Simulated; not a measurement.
Ti: single-point calculation

Ti (P6₃/mmc, 14 atoms in the cell), computed with DFT PBE, scalar-relativistic, plane waves, PAW, no spin polarisation.

The structure derives from an entry of the Crystallography Open Database. It belongs to a series of runs on one base structure; here: band edges of the strained film's bulk. Figures and captions count atoms from 1; the log counts them from 0 in places.

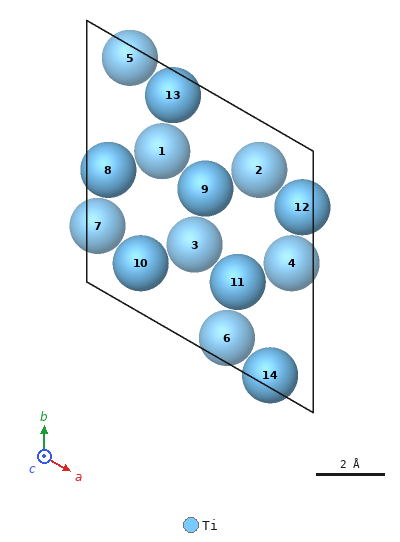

**Figure 1.** The structure (spheres-only view of the cell of the calculation, along the c axis; atoms are numbered from 1 in the order of the input).

## Input
```yaml
crystal:
  lattice:
    - [7.7354122101, 0.0, 0.0]
    - [-3.8677061051, 6.6990634827, 0.0]
    - [0.0, 0.0, 4.671108367]
  atoms:
    - { symbol: Ti, position: [0.3333333333, 0.6666666667, 0.25] }
    - { symbol: Ti, position: [0.7619047619, 0.8095238095, 0.25] }
    - { symbol: Ti, position: [0.4761904762, 0.380952381, 0.25] }
    - { symbol: Ti, position: [0.9047619048, 0.5238095238, 0.25] }
    - { symbol: Ti, position: [0.1904761905, 0.9523809524, 0.25] }
    - { symbol: Ti, position: [0.619047619, 0.0952380952, 0.25] }
    - { symbol: Ti, position: [0.0476190476, 0.2380952381, 0.25] }
    - { symbol: Ti, position: [0.0952380952, 0.4761904762, 0.75] }
    - { symbol: Ti, position: [0.5238095238, 0.619047619, 0.75] }
    - { symbol: Ti, position: [0.2380952381, 0.1904761905, 0.75] }
    - { symbol: Ti, position: [0.6666666667, 0.3333333333, 0.75] }
    - { symbol: Ti, position: [0.9523809524, 0.7619047619, 0.75] }
    - { symbol: Ti, position: [0.380952381, 0.9047619048, 0.75] }
    - { symbol: Ti, position: [0.8095238095, 0.0476190476, 0.75] }
basis:
  ecutwfc: 420
kpoints:
  mp_grid: { grid: [6, 6, 8] }
hamiltonian:
  xc: pbe
scf:
  occupations: { method: gaussian, width: 0.1 }
output:
  forces: true
  stress: true
  eigenvalues: true
```

Hardware: 8 threads of Intel Xeon (Sapphire Rapids), 32 GiB of memory available, shared host.

Run as:
```bash
dft run input.yaml --threads 8 --pin off --max-ram 20480MiB --backend cpu --events-out ev --progress --plain --runs-dir out
```

## Output
```
Engine: dft, x86_64-unknown-linux-gnu
Pseudopotentials: kind: paw
Pseudopotential: Ti, paw, valence charge 12, recommended cutoff 420 eV (normal), Ti.paw
Functional definition: PBE
  parameter kappa = 0.804
  parameter beta = 0.06672455060314922
  exchange = pbe_x(kappa = kappa, mu = beta*pi^2/3)
  correlation = pbe_c(beta = beta)
Crystal: 14 atoms, lattice volume = 242.057 Å³
Basis set: ecut = 420 eV, 4701 PW (Γ), exchange–correlation on 108×108×64 points (8 copies of the dense FFT grid, shifted against one another)
Bands: 101, of which v1, the nominal top of the filled ones, is band 84 counted from 1 (83 counted from 0)
Symmetry: 84 space group operations
Space group: P63/mmc (ITA 194), of the structure as read, at distance tolerance 6.2e-5 Å
k-points: 40 of 288
Non-local potential: Ti, projectors of the file, l = 0: 3, l = 1: 2, l = 2: 3, l = 3: 1
PAW form: soft (Blöchl's): semilocal exchange-correlation on the pseudo side does not see the compensation charge
PAW one-centre angular grid: Ti, 590 points (default); XC on 64 Gauss nodes
Initial density: superposition of atomic densities (neutral atoms: chi_scale 0, normalization atom), corrected by the library's trained network
Initial wavefunctions: pseudopotential atomic-orbital guess
Functional: x = pbe(κ = 0.804, μ = 0.2195149727645171), c = pbe(β = 0.06672455060314922)
SCF iter   1: F=—  HF=-34995.363600 eV  |F-HF|=—  |Δ(HF+E_count)|=         —  Δρ=4.79e-3  dr2=2.44e-2  ethr=1.77e-3  ⟨swp⟩=6.8  Hψ=15875  notcnv=0
preconditioner: auto → Kerker (q_TF=auto, 2.567 Å⁻¹)  [metal: Δε(μ)=0.015 eV  Ē_g=2.368 eV  σ=0.100 eV  W_gap=0.08  n_scr=68 (ndim 8)  ℏωp=17.9 eV  f_vac=0.000  D(μ)=14.10/eV (n_scr^D=136)]
SCF iter   2: F=—  HF=-34995.360424 eV  |F-HF|=—  |Δ(HF+E_count)|=   3.18e-3  Δρ=2.52e-3  dr2=7.61e-3  ethr=1.45e-5  ⟨swp⟩=2.1  Hψ=5599  notcnv=0  defer=2
SCF iter   3: F=—  HF=-34995.361551 eV  |F-HF|=—  |Δ(HF+E_count)|=   1.13e-3  Δρ=4.36e-4  dr2=2.25e-4  ethr=4.53e-6  ⟨swp⟩=2.5  Hψ=6445  notcnv=0  defer=2
SCF iter   4: F=—  HF=-34995.361636 eV  |F-HF|=—  |Δ(HF+E_count)|=   8.53e-5  Δρ=1.23e-4  dr2=3.36e-5  ethr=1.34e-7  ⟨swp⟩=3.1  Hψ=8005  notcnv=0  defer=2
SCF iter   5: F=—  HF=-34995.361742 eV  |F-HF|=—  |Δ(HF+E_count)|=   1.06e-4  Δρ=3.11e-5  dr2=1.64e-6  ethr=2.00e-8  ⟨swp⟩=3.0  Hψ=7986  notcnv=0  defer=2
SCF iter   6: F=-34995.361742 eV  HF=-34995.361742 eV  |F-HF|=1.67e-8  |Δ(HF+E_count)|=   1.39e-7  Δρ=6.53e-6  dr2=4.56e-8  ethr=5.95e-11  ⟨swp⟩=7.8  Hψ=14725  notcnv=0
SCF 1 converged in 6 iterations: F = -34995.361742 eV  dr2 = 4.56e-8
  greatest PAW one-centre occupation: 0.999 electrons in one spin orbital (limit 2), on the Ti atom at site 13 (counted from 0), in its partial waves of l = 0
```

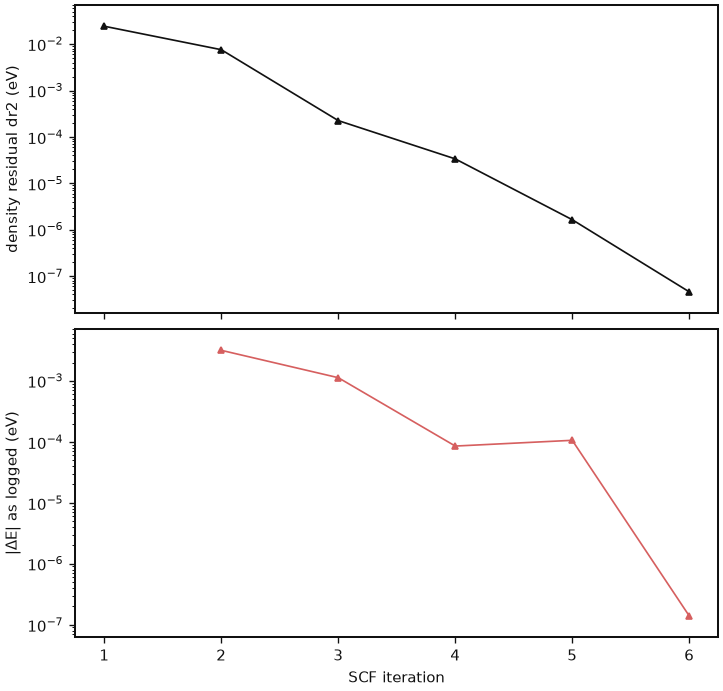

**Figure 2.** Convergence of the self-consistent field: density residual dr2 and size of the energy change against the SCF iteration. The residual falls at every step.

```
SCF converged after 6 iterations
Free energy (F): -34995.361742 eV
Harris-Foulkes:  -34995.361742 eV  (|F-HF|=1.67e-8)
Internal energy: -34995.289748 eV  (E = F + TS)
E sigma→0 (E₀):  -34995.325745 eV
Entropy (-TS):   -0.071993 eV (-5.142 meV/atom)
Fermi energy:    13.462057 eV
--- Per-component energies (eV) ---
  E_band       = -2191.541632
  E_kinetic    = 3814.686246
  E_local      = -11342.221723  (includes V_loc(G=0)·N_el)
  E_nonlocal   = 112.456784
  E_hartree    = 4661.768779
  E_xc         = -1365.166027
  E_vxc        = -1707.955290  (∫ρ·V_xc dr)
  E_paw        = -14665.974930  (= ΣΔE_a)
  E_vpaw       = -2392.049868  (= ΣTr[D̂ρ^β])
  E_aug_tail   = 0.001573  (compensation charges beyond the density's cutoff)
  E_ewald      = -16210.840451
  E_smearing   = -0.071993  (= −TS)
  E_closure    = -0.000000  (closes the sum)
  Σ components = -34995.361742   (vs F -34995.361742, Δ=0.00e0)
--- Forces (eV/Å), atoms counted from 1 ---
  atom   1  Ti    -0.00000000     0.00000000     0.00000000
  atom   2  Ti    -0.00000000     0.00000000    -0.00000000
  atom   3  Ti    -0.00000000     0.00000000    -0.00000000
  atom   4  Ti    -0.00000000     0.00000000    -0.00000000
  atom   5  Ti    -0.00000000     0.00000000     0.00000000
  atom   6  Ti    -0.00000000     0.00000000    -0.00000000
  atom   7  Ti    -0.00000000     0.00000000    -0.00000000
  atom   8  Ti    -0.00000000    -0.00000000     0.00000000
  atom   9  Ti     0.00000000    -0.00000000    -0.00000000
  atom  10  Ti    -0.00000000    -0.00000000     0.00000000
  atom  11  Ti     0.00000000    -0.00000000     0.00000000
  atom  12  Ti    -0.00000000    -0.00000000     0.00000000
  atom  13  Ti     0.00000000    -0.00000000     0.00000000
  atom  14  Ti    -0.00000000    -0.00000000     0.00000000
  max |Σ_I F_I| component: 7.93e-17 eV/Å
--- Stress (GPa, compression-positive) ---
        1.012329       0.000000      -0.000000
       -0.000000       1.012329       0.000000
       -0.000000       0.000000       0.000242
  P = ⅓ Tr σ = 0.6750 GPa (6.750 kbar)
--- Band table (eV; the first three rows and the last of 40) ---
  k-point 0: bands = ["-43.3526", "-43.2501", "-43.2501", "-43.2501", "-43.2501", "-43.2501", "-43.2501", "-43.2163", "-43.1862", "-43.1862", "-43.1862", "-43.1862", "-43.1862", "-43.1862", "-19.9579", "-19.7077", "-19.7077", "-19.7077", "-19.7077", "-19.7077", "-19.7077", "-19.6877", "-19.6877", "-19.6877", "-19.6877", "-19.6877", "-19.6877", "-19.6082", "-19.6082", "-19.6082", "-19.6082", "-19.6082", "-19.6082", "-19.4493", "-19.4493", "-19.4493", "-19.4493", "-19.4493", "-19.4493", "-19.3771", "-19.3771", "-19.3771", "-19.3771", "-19.3771", "-19.3771", "-19.3201", "-19.3201", "-19.3201", "-19.3201", "-19.3201", "-19.3201", "-19.3034", "-19.3034", "-19.2481", "-19.2053", "-19.2053", "7.2571", "10.4548", "10.4548", "10.4548", "10.4548", "10.4548", "10.4548", "10.7522", "11.8988", "11.8988", "11.8988", "11.8988", "11.8988", "11.8988", "11.9264", "11.9264", "11.9264", "11.9264", "11.9264", "11.9264", "12.5724", "12.5724", "12.5724", "12.5724", "12.5724", "12.5724", "13.8073", "13.8073", "13.8073", "13.8073", "13.8073", "13.8073", "14.1457", "14.2430", "14.2430", "14.2920", "14.3273", "14.3273", "14.3273", "14.3273", "14.3273", "14.3273", "14.3556", "14.3556", "14.3556"]
  k-point 1: bands = ["-43.3475", "-43.2476", "-43.2476", "-43.2476", "-43.2476", "-43.2476", "-43.2476", "-43.2216", "-43.1886", "-43.1886", "-43.1886", "-43.1886", "-43.1886", "-43.1886", "-19.9319", "-19.7524", "-19.7524", "-19.7524", "-19.7524", "-19.7524", "-19.7524", "-19.6605", "-19.6605", "-19.6605", "-19.6605", "-19.6605", "-19.6605", "-19.5927", "-19.5927", "-19.5927", "-19.5927", "-19.5927", "-19.5927", "-19.4570", "-19.4570", "-19.4570", "-19.4570", "-19.4570", "-19.4570", "-19.3651", "-19.3651", "-19.3651", "-19.3651", "-19.3651", "-19.3651", "-19.3220", "-19.3220", "-19.3220", "-19.3220", "-19.3220", "-19.3220", "-19.2997", "-19.2997", "-19.2762", "-19.2091", "-19.2091", "7.3879", "10.4927", "10.4927", "10.4927", "10.4927", "10.4927", "10.4927", "10.6816", "11.8263", "11.8263", "11.8263", "11.8263", "11.8263", "11.8263", "12.0079", "12.0079", "12.0079", "12.0079", "12.0079", "12.0079", "12.6331", "12.6331", "12.6331", "12.6331", "12.6331", "12.6331", "13.7942", "13.7942", "13.7942", "13.7942", "13.7942", "13.7942", "13.9341", "14.1868", "14.1868", "14.2201", "14.2615", "14.2615", "14.2615", "14.2615", "14.2615", "14.2615", "14.3849", "14.3849", "14.3849"]
  k-point 2: bands = ["-43.3329", "-43.2407", "-43.2407", "-43.2407", "-43.2407", "-43.2407", "-43.2407", "-43.2365", "-43.1956", "-43.1956", "-43.1956", "-43.1956", "-43.1956", "-43.1956", "-19.8575", "-19.7873", "-19.7873", "-19.7873", "-19.7873", "-19.7873", "-19.7873", "-19.6899", "-19.6899", "-19.6899", "-19.6899", "-19.6899", "-19.6899", "-19.5356", "-19.5356", "-19.5356", "-19.5356", "-19.5356", "-19.5356", "-19.4532", "-19.4532", "-19.4532", "-19.4532", "-19.4532", "-19.4532", "-19.3616", "-19.3616", "-19.3616", "-19.3616", "-19.3616", "-19.3616", "-19.3558", "-19.3212", "-19.3212", "-19.3212", "-19.3212", "-19.3212", "-19.3212", "-19.2891", "-19.2891", "-19.2198", "-19.2198", "7.7688", "10.4038", "10.6091", "10.6091", "10.6091", "10.6091", "10.6091", "10.6091", "11.6418", "11.6418", "11.6418", "11.6418", "11.6418", "11.6418", "12.2102", "12.2102", "12.2102", "12.2102", "12.2102", "12.2102", "12.7979", "12.7979", "12.7979", "12.7979", "12.7979", "12.7979", "13.5575", "13.7196", "13.7196", "13.7196", "13.7196", "13.7196", "13.7196", "14.0226", "14.0853", "14.0853", "14.0853", "14.0853", "14.0853", "14.0853", "14.1058", "14.1058", "14.4973", "14.4973", "14.5121"]
  k-point 39: bands = ["-43.2544", "-43.2544", "-43.2544", "-43.2544", "-43.2544", "-43.2544", "-43.2105", "-43.2105", "-43.2105", "-43.2105", "-43.2105", "-43.2105", "-43.1989", "-43.1989", "-19.8284", "-19.8284", "-19.8284", "-19.8284", "-19.8284", "-19.8284", "-19.7691", "-19.7691", "-19.6603", "-19.6603", "-19.6603", "-19.6603", "-19.6603", "-19.6603", "-19.5899", "-19.5899", "-19.4393", "-19.4393", "-19.4393", "-19.4393", "-19.4393", "-19.4393", "-19.3687", "-19.3687", "-19.3687", "-19.3687", "-19.3687", "-19.3687", "-19.3554", "-19.3554", "-19.3554", "-19.3554", "-19.3554", "-19.3554", "-19.3446", "-19.3446", "-19.3009", "-19.3009", "-19.3009", "-19.3009", "-19.3009", "-19.3009", "10.0792", "10.0792", "10.0792", "10.0792", "10.0792", "10.0792", "11.0301", "11.0301", "11.0301", "11.0301", "11.0301", "11.0301", "12.2097", "12.2097", "12.3757", "12.3757", "12.7210", "12.7210", "12.7210", "12.7210", "12.7210", "12.7210", "13.0020", "13.0020", "13.0020", "13.0020", "13.0020", "13.0020", "13.2345", "13.2345", "13.8613", "13.8613", "13.8613", "13.8613", "13.8613", "13.8613", "14.1183", "14.1183", "14.1183", "14.1183", "14.1183", "14.1183", "14.7851", "14.7851", "14.7851"]
```

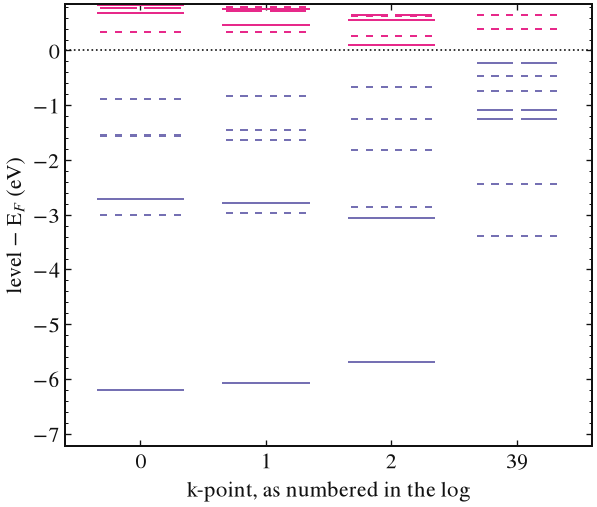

**Figure 3.** Kohn–Sham levels near the Fermi level (dotted) at the few k-points that the log prints; levels within 0.02 eV of each other stand side by side. The system is metallic on the full mesh.

## Results in brief

| quantity | value |
| --- | --- |
| outcome | converged |
| space group (tolerance 0.01 Å) | P6₃/mmc (194) |
| electrons treated | 168 |
| free energy | −34995.3617 eV |
| Fermi energy | 13.462 eV |
| gap on the k-point mesh | none (metallic) |
| pressure | 0.67 GPa |
| largest force (length of the vector) | under 0.001 eV/Å |
| wall time | 7.5 s (CPU time 54 s) |
| peak memory | 1.9 GiB |
